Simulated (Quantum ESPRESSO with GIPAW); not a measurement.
# Reading a static ¹³C powder pattern: ZnC₄H₄O₄

ZnC₄H₄O₄ (space group C2, No. 5). GIPAW with PBE, as programmed for Quantum ESPRESSO, gave the shielding tensors, after the atoms had been relaxed in the given cell. The plot shows what one of the C sites, C(1), would give in a powder that doesn't spin, from the shielding tensor alone; couplings to other nuclei are left out, and 1.8 ppm of broadening is added. No reference line is used, so all values count from the isotropic shift.

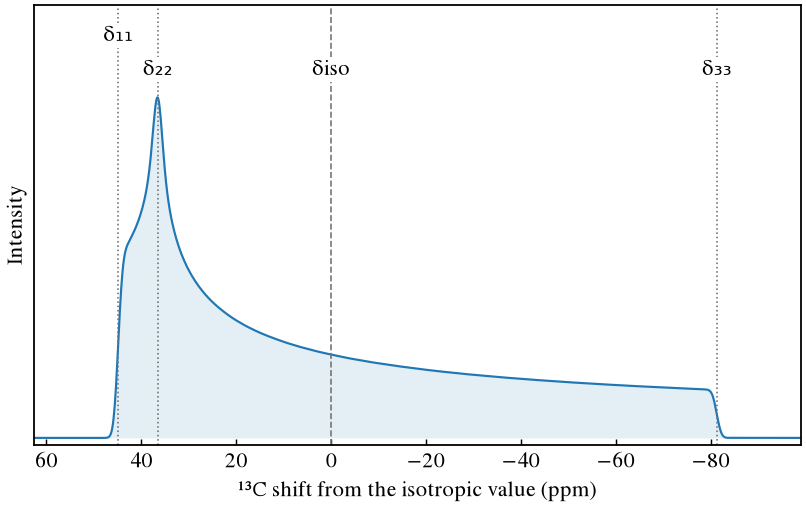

## Exercises

1. At which shifts do the tensor's principal values lie?
2. Where would the line stand under fast magic-angle spinning?
3. How large is the span?

## Answers

1. 44.8, 36.5 and −81.3 ppm: the two ends and the peak between them.
2. At zero, their mean.
3. 126.1 ppm.

C(1) has two O and one C at 1.27 to 1.51 Å. The most shielded direction (δ₃₃) stands at right angles to the plane of the three O and C neighbours.

Unless a measurement is named, the values are calculated.

Measured cost of this study's runs, whether or not they are used above (PBE, ZnH4C4O4, 13 atoms, k-mesh 3×3×3, cutoff 55 Ry), all on 4 MPI ranks of Arm Neoverse V1, shared host:

| program | run | wall time |
| --- | --- | --- |
| Quantum ESPRESSO | SCF | 47 s |
| Quantum ESPRESSO's gipaw.x | NMR shieldings | 6.3 min |

Each time is that of one step. Some steps read the files of earlier runs, which need not all be listed here.

[This study's Quantum ESPRESSO runs used a patched development version (8.0dev).]
